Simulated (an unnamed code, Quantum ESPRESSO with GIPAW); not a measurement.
# Li2GeF6: NMR parameters from first principles, part 2 of 2

The task is to compute the NMR parameters of Li2GeF6 site by site.

Quantum ESPRESSO with GIPAW; PBEsol.

So far. Step 3 (Shieldings): In this run the largest span is that of F(1) (site symmetry m), with principal values 196.6, 200.2 and 357.7 ppm.

**4. Quadrupolar couplings**

Level of this step: DFT, PBEsol, plane-wave PAW, default files, scalar-relativistic, field gradients (unnamed code).

7Li and 73Ge have a quadrupole moment, which couples to the field gradient and broadens the lines. The gradient is a property of the ground-state density and needs no response; it is taken from a second code that counts the whole PAW charge. C_Q = eQV_zz/h, with Q = -0.0401 barn for 7Li, -0.196 barn for 73Ge.

This step: DFT, PBEsol, plane-wave PAW, default files (PAW set soft_2), scalar-relativistic, field gradients (unnamed code), on the same atoms.

input.yaml

```yaml
crystal:
  lattice:
    - [4.53792375, 0.0, 0.0]
    - [0.0, 4.53792375, 0.0]
    - [0.0, 0.0, 8.72328853]
  atoms:
    - { symbol: Ge, position: [0.5, 0.5, 0.5] }
    - { symbol: Ge, position: [0.0, 0.0, 0.0] }
    - { symbol: F, position: [0.3079353242, 0.3079353242, 0.6525973639] }
    - { symbol: F, position: [0.1920646758, 0.8079353242, 0.1525973639] }
    - { symbol: F, position: [0.8079353242, 0.1920646758, 0.1525973639] }
    - { symbol: F, position: [0.8079353242, 0.1920646758, 0.8474026361] }
    - { symbol: F, position: [0.6920646758, 0.6920646758, 0.3474026361] }
    - { symbol: F, position: [0.3079353242, 0.3079353242, 0.3474026361] }
    - { symbol: F, position: [0.1920646758, 0.8079353242, 0.8474026361] }
    - { symbol: F, position: [0.7833338685, 0.2166661315, 0.5] }
    - { symbol: F, position: [0.7166661315, 0.7166661315, 0.0] }
    - { symbol: F, position: [0.2833338685, 0.2833338685, 0.0] }
    - { symbol: F, position: [0.6920646758, 0.6920646758, 0.6525973639] }
    - { symbol: F, position: [0.2166661315, 0.7833338685, 0.5] }
    - { symbol: Li, position: [0.0, 0.0, 0.6620648064] }
    - { symbol: Li, position: [0.5, 0.5, 0.1620648064] }
    - { symbol: Li, position: [0.5, 0.5, 0.8379351936] }
    - { symbol: Li, position: [0.0, 0.0, 0.3379351936] }
kpoints:
  mp_grid: { grid: [4, 4, 2] }
scf:
  occupations: { method: fixed }
hamiltonian:
  xc: pbesol
  pseudopotentials: { kind: paw, frozen_core: stored }
output:
  forces: false
  stress: false
  efg: { quadrupole_moments_barn: { Ge: -0.196, Li: -0.0401 } }
```

Launch:

```bash
dft run input.yaml --threads 4 --pin off --max-ram 16384MiB --backend cpu --events-out ev --progress --plain --runs-dir out
```

The program printed:

```text
[... set-up, SCF cycles and energies left out ...]
--- PAW observables at the nuclei: V_zz in 10²¹ V/m², potentials from the cell's mean, atoms counted from 1 ---
  atom   1  Ge V_zz =    -1.412443   η = 0.2219   by run symmetry: allowed   C_q = +6.6939 MHz
  atom   2  Ge V_zz =    -1.412443   η = 0.2219   by run symmetry: allowed   C_q = +6.6939 MHz
  atom   3  F  V_zz =   +14.095527   η = 0.2873   by run symmetry: allowed
  atom   4  F  V_zz =   +14.095527   η = 0.2873   by run symmetry: allowed
  atom   5  F  V_zz =   +14.095527   η = 0.2873   by run symmetry: allowed
  atom   6  F  V_zz =   +14.095527   η = 0.2873   by run symmetry: allowed
  atom   7  F  V_zz =   +14.095527   η = 0.2873   by run symmetry: allowed
  atom   8  F  V_zz =   +14.095527   η = 0.2873   by run symmetry: allowed
  atom   9  F  V_zz =   +14.095527   η = 0.2873   by run symmetry: allowed
  atom  10  F  V_zz =   +14.732905   η = 0.2120   by run symmetry: allowed
  atom  11  F  V_zz =   +14.732905   η = 0.2120   by run symmetry: allowed
  atom  12  F  V_zz =   +14.732905   η = 0.2120   by run symmetry: allowed
  atom  13  F  V_zz =   +14.095527   η = 0.2873   by run symmetry: allowed
  atom  14  F  V_zz =   +14.732905   η = 0.2120   by run symmetry: allowed
  atom  15  Li V_zz =    +0.048885   η = 0.4002   by run symmetry: allowed   C_q = -0.0474 MHz
  atom  16  Li V_zz =    +0.048885   η = 0.4002   by run symmetry: allowed   C_q = -0.0474 MHz
  atom  17  Li V_zz =    +0.048885   η = 0.4002   by run symmetry: allowed   C_q = -0.0474 MHz
  atom  18  Li V_zz =    +0.048885   η = 0.4002   by run symmetry: allowed   C_q = -0.0474 MHz
[the lines on potentials at the nuclei are left out]
```

It took 2.4 s on 4 threads of Arm Neoverse V1, shared host; peak memory 0.63 GiB; 8.7 s of CPU time.

Among nuclei of half-integer spin the second-order effect is largest for 73Ge on Ge (spin 9/2, C_Q 6.69 MHz): at 9.4 T it moves the centre of gravity of the MAS line by -323 ppm from δ_iso, and by a quarter of that at twice the field, by δ_Q = −(3/40)(C_Q/ν0)²(1 + η²/3)[I(I+1) − 3/4]/[I²(2I−1)²] × 10⁶ ppm with ν0 = 14.0 MHz.

**5. NMR parameters by site**

A shielding is counted from the bare nucleus and a shift from a reference compound, with the opposite sign. Here the reference is a mean over several measured solids, with the slope held at one.

Shifts follow from reference lines fitted to measured solids with this functional and these files. 7Li: δ = (87.45 − σ), zero at aqueous Li+, fitted to 8 measured values, from Li2CO3, Li2O, Li2S, Li2Si2O5, LiBr, LiCl, LiF and LiPF6, with a scatter of 0.96 ppm r.m.s., with σ taken with the shape term of a sphere (7.8 ppm here). Kinds of site that fitted badly were split off after the misses were seen, so the scatter is that of the points kept.

Covalently bonded atoms count as neighbours within 1.18 times the sum of their radii. Otherwise a cation's neighbours lie within 1.2 times its shortest bond (1.3 for large cations, each anion's radius taken off where they differ), and an anion's are the cations that count it.

```
site  atom no.  atoms in cell    surroundings     bonds (Å)  δ_iso (ppm)  C_Q (MHz)   η_Q
  Ge         1              2            GeF6  1.81 to 1.82            -       6.69  0.22
F(1)         3              8  bound to GeLi2  1.81 to 2.03            -          -     -
F(2)        10              4  bound to GeLi2  1.82 to 1.98            -          -     -
  Li        15              4            LiF6  1.98 to 2.03        -0.67     -0.047  0.40
```

The 2 F sites spread over 3.1 ppm in shielding, from F(1) (least shielded) to F(2).

Simulated spectrum, 7Li fast MAS, 18.8 T (311.1 MHz), central transition to second order, lines broadened by 0.5 ppm; rigid lattice, with dipolar and J couplings and satellite transitions left out: a single narrow line at -0.67 ppm.

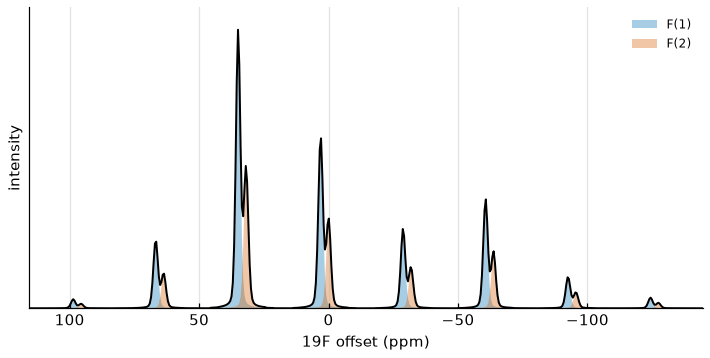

Simulated spectrum: 19F MAS at 30 kHz, 23.5 T (941.8 MHz), lines broadened by 2 ppm; the axis counts ppm from the isotropic position of F(2), as −Δσ; rigid lattice, with dipolar and J couplings left out. Lines over 1.5 % of the strongest (ppm: area): 98.6: 0.03, 95.6: 0.02, 66.8: 0.25, 63.7: 0.13, 34.9: 1.00, 31.9: 0.50, 3.1: 0.63, 0.0: 0.32, -28.8: 0.29, -31.9: 0.15, -60.6: 0.40, -63.7: 0.20, -92.5: 0.12, -95.6: 0.06, -124.4: 0.04, -127.4: 0.02. Spinning sidebands lie 31.9 ppm apart.

At this broadening the 2 isotropic lines are resolved; in a real sample the residual dipolar coupling among these abundant spins may hide that.

**6. Outcome**

```
7Li shift                         : -0.67 ppm
7Li size of C_Q                   : 0.047 MHz
19F shielding without shape term  : 251.5, 254.5 ppm
73Ge shielding without shape term : 1550 ppm
73Ge size of C_Q                  : 6.69 MHz
```

**Reading.** 7Li has one site (LiF6), with isotropic shift -0.67 ppm and C_Q -0.05 MHz. No sound run at another cutoff or mesh is at hand, so convergence rests on the f-sum rule and on experience with these files. This build of gipaw.x prints that it is not audited and that its numbers are no references by themselves. It also reports spline_ps as false although the input sets it; why was not traced. The field gradients use PAW files made for PBE.

[Banner, clock, file and message-heading lines were taken out of the pw.x and gipaw.x logs.]

[Logs are printed without paths, hosts, clocks, repeated set-up lines and the standing remarks that a program may print on its own settings, such as how far it seeks lower states.]

[Hosts, paths, dates, database ids (printed as entryN), source tags and the programs' standing remarks are cut or masked in the printed files.]

[Where no reference line passes its bar on scatter, no shift is given, so a measured shift of this compound may stand uncompared.]

[This study's Quantum ESPRESSO runs used a patched development version (8.0dev).]
